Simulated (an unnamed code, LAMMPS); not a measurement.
# Settings and their price: glassy 68TiO2-32SiO2 (mol %) (84 atoms)

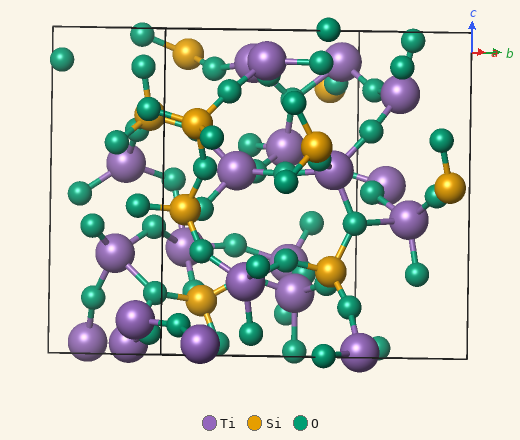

The cell (titanium purple, silicon orange, oxygen teal). Bonds to atoms that aren't drawn are left out. Some periodic images of atoms are drawn too.

Density of this cell: 2.97 g/cm³. The cell holds 84 atoms: 19 Ti, 9 Si and 56 O. Its edges and angles: a = 10.481 Å, b = 10.481 Å, c = 10.481 Å, α = 90.0°, β = 90.0°, γ = 90.0°. 84 atoms (19 Ti, 9 Si, 56 O) placed at random at 3.07 g/cm³, melted at 4000 K for 10 ps at fixed volume with the Morse and Coulomb pair potential with partial charges (Pedone, Malavasi, Menziani, Cormack and Segre, J. Phys. Chem. B 110, 11780 (2006)). Quenched from 4000 K to 300 K at 10 K/ps and fixed volume, held 10 ps at zero pressure.

Geometry: as built.

Reference run: Kohn-Sham DFT, PBE, PAW (set soft_2), plane waves (unnamed code), cutoff 420 eV, Γ point, fermi-dirac smearing of 0.05 eV.

- r.m.s. force component: 1.13 eV/Å
- pressure: 8.035 GPa
- gap (highest filled to lowest empty level): 2.197 eV
- SCF cycles: 12
- time: 14 s on 4 threads of INTEL XEON PLATINUM 8581C at 2.10GHz (Emerald Rapids), shared host

**Question.** The same geometry is run again with each of these changes. How far do the results move, and how long does each run take?
- dispersion D3(BJ)
- support functions low
- cutoff 200 eV
- charge +1 (smearing 0.025 eV, spin polarised)

Each row is set against the plane-wave reference (Kohn-Sham DFT, PBE, PAW (set soft_2), plane waves; r.m.s. force component 1.13 eV/Å). Energies are set beside the reference only for runs with its functional, potentials and electron count. The program adds a Pulay correction for the finite basis to its stress, so pressure follows the cutoff otherwise than in a code without one. Times are for 4 threads of INTEL XEON PLATINUM 8581C at 2.10GHz (Emerald Rapids), shared host. The reference's time includes grids, which some other runs skip.

```
                                          run  Δ force, r.m.s. (meV/Å)  share of r.m.s. force (%)  Δ energy (meV/atom)  Δ pressure (GPa)  Δ gap (eV)  cycles     time  host memory (GiB)
                                    reference                        -                          -                    -                 -           -      12     14 s                1.6
                            dispersion D3(BJ)                     5.23                      0.463                    -             -2.13           0      12     13 s                1.6
                        support functions low                     1.70                      0.150                -5.23           -0.0187      3.0e-4      13  2.3 min                3.2
                                cutoff 200 eV                      740                       65.5                 5425              11.2      0.0191      13    6.8 s               0.78
charge +1 (smearing 0.025 eV, spin polarised)                      277                       24.6                    -                 -           -      29     40 s                2.6
```

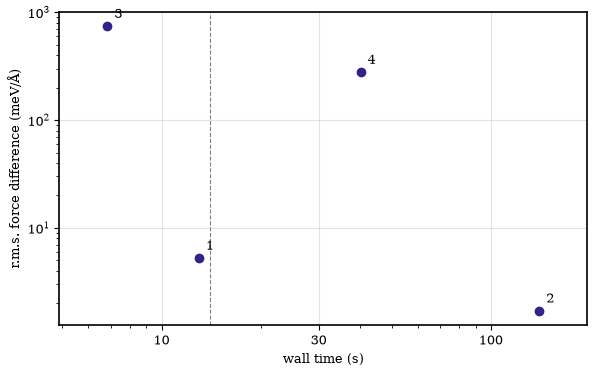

Force difference from the reference against wall time; the dashed line marks the reference's time. Points: 1 dispersion D3(BJ); 2 support functions low; 3 cutoff 200 eV; 4 charge +1 (smearing 0.025 eV, spin polarised).

The change to dispersion D3(BJ) moves the forces by 5.2 meV/Å r.m.s. (0.46 %). Among numerical settings the force difference runs from 1.7 meV/Å (support functions low) to 740 meV/Å (cutoff 200 eV). At 84 atoms the run with support functions low takes roughly 10 times the time of plane waves (whose run also made extra analyses, so the like-for-like ratio is larger), in 13 SCF cycles against 12. Differences between support functions and plane waves include what basis error the plane-wave run still has. 

[Logs are printed without paths, hosts, clocks, repeated set-up lines and the standing remarks that a program may print on its own settings, such as how far it seeks lower states.]

[Hosts, paths, dates, database ids (printed as entryN), source tags and the programs' standing remarks are cut or masked in the printed files.]
